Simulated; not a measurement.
**NbCl4 radical: a spread of methods and bases**

Aim: run NbCl4 radical under a spread of inputs, and see what each costs and gives.

Method: the settings change from run to run; program: unnamed code, Gaussian basis.

### 1 The geometry

An earlier PBE0-D4 in a triple-zeta def2 set relaxation fixed the geometry. Nb takes a core potential in def2 sets; no spin-orbit term is included.

5 atoms, charge 0, spin multiplicity 2.

Atoms are counted from 1 here; the program's logs count them from 0.

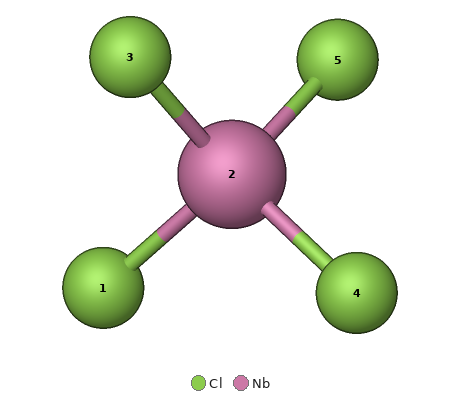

The geometry (chlorine green, niobium pink); atoms are numbered from 1 in the order of the file.

### 2 wB97/def2-SVP

Set apart from the defaults: multiplicity 4, restricted open-shell orbitals.

in.yaml reads:

```yaml
crystal:
  periodic: [false, false, false]
  atoms:
    - {symbol: Cl, position_ang: [-1.081828, -0.275716, 1.970299]}
    - {symbol: Nb, position_ang: [0.000018, 0.000010, 0.000002]}
    - {symbol: Cl, position_ang: [1.958937, -1.114280, 0.222423]}
    - {symbol: Cl, position_ang: [-1.443261, -0.718386, -1.590389]}
    - {symbol: Cl, position_ang: [0.566135, 2.108373, -0.602325]}
basis:
  gaussian: {orbitals: def2-SVP}
magnetization: {spin_polarized: false, initial_magnetization: 3}
hamiltonian: {xc: {name: wB97}}
output: {forces: true}
```

The run is started by

```sh
> dft run in.yaml --threads 2 --pin off --events-out ev --progress --plain --max-ram 32768MiB --backend cpu
```

The program printed:

```text
Functional definition: wB97
  name "wB97"
  cite "Chai & Head-Gordon, J. Chem. Phys. 128, 084106 (2008) doi:10.1063/1.2834918"
  cite "Becke, J. Chem. Phys. 107, 8554 (1997) doi:10.1063/1.475007"
  parameter omega = 0.4/bohr
  parameter cx1 = 1.13116
  parameter cx2 = -2.74915
  parameter cx3 = 12.0900
  parameter cx4 = -5.71642
  parameter css1 = -2.55352
  parameter css2 = 11.8926
  parameter css3 = -26.9452
  parameter css4 = 17.0927
  parameter cos1 = 3.99051
  parameter cos2 = -17.0066
  parameter cos3 = 1.07292
  parameter cos4 = 8.88211
  # The coefficients of nought are those of the uniform gas.
  exchange = spin_sum(e_x_unif_sr(omega)*poly(b97_u_x, 1, cx1, cx2, cx3, cx4)) + exact_x_lr(omega)
  correlation = spin_sum(e_c_pw_same_spin*poly(b97_u_same, 1, css1, css2, css3, css4))
      + integral(e_c_pw_opposite_spin*poly(b97_u_opposite, 1, cos1, cos2, cos3, cos4))
1057 factors; their error is unknown
313 factors; integrals over basis functions are off by at most 1.1e-5 eV
mean field evaluation 1: about -51626.0251 eV, gradient 1.1e1 eV
mean field evaluation 2: about -51626.4081 eV, gradient 6.5e0 eV
mean field evaluation 4: about -51626.5333 eV, gradient 5.9e-1 eV
mean field evaluation 8: about -51626.4874 eV, gradient 5.1e-2 eV
mean field evaluation 16: about -51626.5245 eV, gradient 1.6e0 eV
mean field evaluation 32: about -51626.5591 eV, gradient 1.0e-5 eV
mean field evaluation 64: about -51557.0005 eV, gradient 1.4e2 eV
mean field evaluation 96: about -51626.3510 eV, gradient 1.5e0 eV
mean field -51626.55911037 eV, -1897.2410535676 hartree, gradient 3.0e-8 eV, S^2 3.750000; 6 other end points of the search recorded, 0 dependent functions left out
the calculation of the forces begins
reference -51626.55909119 eV, -1897.2410528626 hartree; 42, 39 occupied and 61, 64 virtual orbitals, 1057 factors
Total energy: -51626.55909119 eV, -1897.2410528626 hartree
Atom 0 at    -1.081828    -0.275716     1.970299 Å, force    -0.502899     0.091011     0.962555 eV/Å
Atom 1 at     0.000018     0.000010     0.000002 Å, force    -1.179663    -2.629894     1.655440 eV/Å
Atom 2 at     1.958937    -1.114280     0.222423 Å, force     1.646859    -0.466491    -0.052762 eV/Å
Atom 3 at    -1.443261    -0.718386    -1.590389 Å, force    -0.935238    -0.165938    -1.430739 eV/Å
Atom 4 at     0.566135     2.108373    -0.602325 Å, force     0.970941     3.171312    -1.134494 eV/Å
Dipole moment:     0.234327     0.572843    -0.317675 e Å
```

Wall time 99 s (2 threads of AMD EPYC 7R13, shared host).

Largest force 3.505 eV/Å, dipole 3.34 D.

### 3 B2GP-PLYP/def2-TZVP

Set apart from the defaults: atoms shaken by 0.03 Å.

in.yaml reads:

```yaml
crystal:
  periodic: [false, false, false]
  atoms:
    - {symbol: Cl, position_ang: [-1.036791, -0.267973, 1.985664]}
    - {symbol: Nb, position_ang: [0.009557, 0.006908, -0.020528]}
    - {symbol: Cl, position_ang: [1.952557, -1.078000, 0.227217]}
    - {symbol: Cl, position_ang: [-1.447516, -0.698305, -1.606200]}
    - {symbol: Cl, position_ang: [0.589727, 2.073037, -0.575918]}
basis:
  gaussian: {orbitals: def2-TZVP}
magnetization: {spin_polarized: true, initial_magnetization: 1}
hamiltonian: {xc: {name: B2GP-PLYP}}
output: {forces: true}
```

Same command.

The program printed:

```text
Functional definition: B2GP-PLYP
  name "B2GP-PLYP"
  cite "Karton, Tarnopolsky, Lamère, Schatz & Martin, J. Phys. Chem. A 112, 12868 (2008) doi:10.1021/jp801805p"
  cite "Becke, Phys. Rev. A 38, 3098 (1988) doi:10.1103/PhysRevA.38.3098"
  cite "Lee, Yang & Parr, Phys. Rev. B 37, 785 (1988) doi:10.1103/PhysRevB.37.785"
  parameter a = 0.65
  parameter c = 0.36
  exchange = (1 - a)*b88_x + a*exact_x
  correlation = (1 - c)*lyp_c + c*(mp2_os + mp2_ss)
1207 factors; integrals over basis functions are off by at most 9.4e-4 eV
mean field evaluation 1: about -51611.5707 eV, gradient 2.1e1 eV
mean field evaluation 2: about -51611.8175 eV, gradient 2.1e1 eV
mean field evaluation 4: about -51614.0376 eV, gradient 2.2e0 eV
mean field evaluation 8: about -51614.0838 eV, gradient 9.6e-2 eV
mean field evaluation 16: about -51614.0842 eV, gradient 5.7e-3 eV
mean field evaluation 32: about -51614.0842 eV, gradient 3.0e-4 eV
mean field evaluation 64: about -51613.9791 eV, gradient 2.1e0 eV
mean field -51614.08417206 eV, -1896.7826080403 hartree, gradient 1.3e-6 eV, S^2 0.755131; 6 other end points of the search recorded, 0 dependent functions left out
20 core orbitals not correlated: weight in the atoms' cores, before any rotation towards them, 1.000 or more for the frozen orbitals, at most 0.000 for the correlated occupied ones
reference -51614.08431064 eV, -1896.7826131332 hartree; 21, 20 occupied and 147, 148 virtual orbitals, 1207 factors
second order -35.07422351 eV of doubles, -0.00000000 eV of singles
the calculation of the forces begins
Total energy: -51626.71103111 eV, -1897.2466365516 hartree
Atom 0 at    -1.036791    -0.267973     1.985664 Å, force    -0.042515     0.009028    -0.011704 eV/Å
Atom 1 at     0.009557     0.006908    -0.020528 Å, force    -0.693818    -0.648629     0.463083 eV/Å
Atom 2 at     1.952557    -1.078000     0.227217 Å, force     0.612231    -0.365845     0.033716 eV/Å
Atom 3 at    -1.447516    -0.698305    -1.606200 Å, force    -0.149095    -0.075607    -0.174134 eV/Å
Atom 4 at     0.589727     2.073037    -0.575918 Å, force     0.273197     1.081052    -0.310961 eV/Å
Dipole moment:     0.043458     0.035585    -0.045784 e Å
```

Wall time 89 s (2 threads of AMD EPYC 7R13, shared host); peak memory 1 GiB.

Largest force 1.158 eV/Å, dipole 0.35 D, ⟨S²⟩ 0.755.

### 4 B3LYP/STO-3G

This run has a point charge of 1.00 e beside it, high accuracy, the search for lower states set to off.

in.yaml reads:

```yaml
crystal:
  periodic: [false, false, false]
  atoms:
    - {symbol: Cl, position_ang: [-1.081828, -0.275716, 1.970299]}
    - {symbol: Nb, position_ang: [0.000018, 0.000010, 0.000002]}
    - {symbol: Cl, position_ang: [1.958937, -1.114280, 0.222423]}
    - {symbol: Cl, position_ang: [-1.443261, -0.718386, -1.590389]}
    - {symbol: Cl, position_ang: [0.566135, 2.108373, -0.602325]}
basis:
  gaussian: {orbitals: STO-3G, point_charges: [{charge: 1.00, position_ang: [5.673, 0.202, 0.405]}]}
magnetization: {spin_polarized: true, initial_magnetization: 1}
hamiltonian: {xc: {name: B3LYP}}
accuracy: high
scf: {lower_state_search: off}
```

Launched as before.

The program printed:

```text
Functional definition: B3LYP
  name "B3LYP"
  cite "Stephens, Devlin, Chabalowski & Frisch, J. Phys. Chem. 98, 11623 (1994) doi:10.1021/j100096a001"
  cite "Becke, Phys. Rev. A 38, 3098 (1988) doi:10.1103/PhysRevA.38.3098"
  cite "Lee, Yang & Parr, Phys. Rev. B 37, 785 (1988) doi:10.1103/PhysRevB.37.785"
  cite "Vosko, Wilk & Nusair, Can. J. Phys. 58, 1200 (1980) doi:10.1139/p80-159"
  parameter a0 = 0.2
  parameter ax = 0.72
  parameter ac = 0.81
  exchange = (1 - a0 - ax)*slater_x + ax*b88_x + a0*exact_x
  correlation = (1 - ac)*vwn_rpa_c + ac*lyp_c
these checks for a lower state are left out or cut short: stability, starts, cluster_reference, orbital_swaps, neighbouring_geometries, increment
1289 factors; integrals over basis functions are off by at most 4.3e-9 eV
mean field evaluation 1: about -150713.0801 eV, gradient 2.7e1 eV
mean field evaluation 2: about -150638.4655 eV, gradient 1.2e2 eV
mean field evaluation 4: about -150719.1832 eV, gradient 2.6e0 eV
mean field evaluation 8: about -150719.2452 eV, gradient 2.1e-2 eV
mean field evaluation 16: about -150719.2453 eV, gradient 1.3e-3 eV
mean field evaluation 32: about -150719.2453 eV, gradient 1.1e-7 eV
mean field -150719.24531030 eV, -5538.8301039797 hartree, gradient 6.0e-8 eV, S^2 0.752834; 0 other end points of the search recorded, 0 dependent functions left out
reference -150719.24534532 eV, -5538.8301052668 hartree; 55, 54 occupied and 8, 9 virtual orbitals, 1289 factors
Total energy: -150719.24534532 eV, -5538.8301052668 hartree
Checks for a lower state left out: stability, starts, cluster_reference, orbital_swaps, neighbouring_geometries, increment
```

Wall time 8 s (2 threads of AMD EPYC 7R13, shared host).

⟨S²⟩ 0.753.

### 5 revPBE0/STO-3G

Options: multiplicity 4, a grid of angular degree 47, D4 dispersion.

in.yaml reads:

```yaml
crystal:
  periodic: [false, false, false]
  atoms:
    - {symbol: Cl, position_ang: [-1.081828, -0.275716, 1.970299]}
    - {symbol: Nb, position_ang: [0.000018, 0.000010, 0.000002]}
    - {symbol: Cl, position_ang: [1.958937, -1.114280, 0.222423]}
    - {symbol: Cl, position_ang: [-1.443261, -0.718386, -1.590389]}
    - {symbol: Cl, position_ang: [0.566135, 2.108373, -0.602325]}
basis:
  gaussian: {orbitals: STO-3G, final_grid: {core_spheres: 20, valence_spheres: 16, degree: 47}}
magnetization: {spin_polarized: true, initial_magnetization: 3}
hamiltonian: {xc: {name: revPBE0}, dispersion: d4}
output: {forces: true}
```

Launched as before.

The program printed:

```text
Functional definition: revPBE0
  name "revPBE0"
  cite "Zhang & Yang, Phys. Rev. Lett. 80, 890 (1998) doi:10.1103/PhysRevLett.80.890"
  cite "Adamo & Barone, J. Chem. Phys. 110, 6158 (1999) doi:10.1063/1.478522"
  cite "Perdew, Burke & Ernzerhof, Phys. Rev. Lett. 77, 3865 (1996) doi:10.1103/PhysRevLett.77.3865"
  parameter a = 0.25
  parameter kappa = 1.245
  parameter beta = 0.06672455060314922
  exchange = (1 - a)*pbe_x(kappa = kappa, mu = beta*pi^2/3) + a*exact_x
  correlation = pbe_c(beta = beta)
727 factors; integrals over basis functions are off by at most 1.4e-4 eV
mean field evaluation 1: about -150706.6452 eV, gradient 1.1e1 eV
mean field evaluation 2: about -150705.1468 eV, gradient 2.0e1 eV
mean field evaluation 4: about -150707.7034 eV, gradient 4.8e-1 eV
mean field evaluation 8: about -150707.7200 eV, gradient 3.7e-3 eV
mean field evaluation 16: about -150707.7200 eV, gradient 5.8e-4 eV
mean field evaluation 32: about -150707.6750 eV, gradient 1.5e0 eV
mean field -150707.71998984 eV, -5538.4065562649 hartree, gradient 1.1e-5 eV, S^2 3.754410; 8 other end points of the search recorded, 0 dependent functions left out
the calculation of the forces begins
reference -150707.72000818 eV, -5538.4065569391 hartree; 56, 53 occupied and 7, 10 virtual orbitals, 727 factors
Total energy: -150708.23747731 eV, -5538.4255735789 hartree
Atom 0 at    -1.081828    -0.275716     1.970299 Å, force    -0.654999    -0.198751     1.185928 eV/Å
Atom 1 at     0.000018     0.000010     0.000002 Å, force     0.000252     0.000094    -0.000026 eV/Å
Atom 2 at     1.958937    -1.114280     0.222423 Å, force     1.192654    -0.653511     0.158533 eV/Å
Atom 3 at    -1.443261    -0.718386    -1.590389 Å, force    -0.893315    -0.410798    -0.952986 eV/Å
Atom 4 at     0.566135     2.108373    -0.602325 Å, force     0.355408     1.262966    -0.391450 eV/Å
Dipole moment:    -0.000020    -0.000004     0.000002 e Å
```

Run time: 20 s. Hardware: 2 threads of AMD EPYC 7R13, shared host.

Largest force 1.369 eV/Å, dipole 0.00 D, ⟨S²⟩ 3.754.

### 6 HSE06/ANO-RCC-VTZP

Set apart from the defaults: charge +1, multiplicity 1, finite nuclei, D4 dispersion.

Edit in.yaml of step 5 so:

```diff
@@ -9,5 +9,4 @@
 basis:
-  gaussian: {orbitals: STO-3G, final_grid: {core_spheres: 20, valence_spheres: 16, degree: 47}}
-magnetization: {spin_polarized: true, initial_magnetization: 3}
-hamiltonian: {xc: {name: revPBE0}, dispersion: d4}
-output: {forces: true}
+  gaussian: {orbitals: ANO-RCC-VTZP, nuclear_model: gaussian}
+total_charge: 1
+hamiltonian: {xc: {name: HSE06}, dispersion: d4}
```

Launched as before.

The program printed:

```text
Functional definition: HSE06
  name "HSE06"
  cite "Heyd, Scuseria & Ernzerhof, J. Chem. Phys. 118, 8207 (2003) doi:10.1063/1.1564060"
  cite "Krukau, Vydrov, Izmaylov & Scuseria, J. Chem. Phys. 125, 224106 (2006) doi:10.1063/1.2404663"
  cite "Heyd & Scuseria, J. Chem. Phys. 120, 7274 (2004) doi:10.1063/1.1668634"
  cite "Ernzerhof & Perdew, J. Chem. Phys. 109, 3313 (1998) doi:10.1063/1.476928"
  cite "Perdew, Burke & Ernzerhof, Phys. Rev. Lett. 77, 3865 (1996) doi:10.1103/PhysRevLett.77.3865"
  parent pbe
  parameter a = 0.25
  parameter omega = 0.11/bohr
  # The whole range is PBE's own exchange, as in plane waves. The composition of these papers is wPBEh.
  exchange = pbe_x - a*pbe_x_sr(omega) + a*exact_x_sr(omega)
  correlation = pbe_c
2179 factors; their error is unknown
87 factors; integrals over basis functions are off by at most 1.1e-5 eV
mean field evaluation 1: about -154149.5664 eV, gradient 3.0e1 eV
mean field evaluation 2: about -154146.6987 eV, gradient 5.0e1 eV
mean field evaluation 4: about -154151.5457 eV, gradient 3.9e0 eV
mean field evaluation 8: about -154151.8471 eV, gradient 5.3e-2 eV
mean field evaluation 16: about -154151.8471 eV, gradient 1.4e-5 eV
mean field -154151.84712285 eV, -5664.9758938899 hartree, gradient 1.4e-5 eV, S^2 0.000000; 0 other end points of the search recorded, 0 dependent functions left out
reference -154151.84719287 eV, -5664.9758964632 hartree; 54, 54 occupied and 150, 150 virtual orbitals, 2179 factors
Total energy: -154152.03694273 eV, -5664.9828696418 hartree
Relativity: scalar
```

It took 15 s on 2 threads of AMD EPYC 7R13, shared host; peak memory 0.99 GiB.

(Continued in part 2 of 2.)
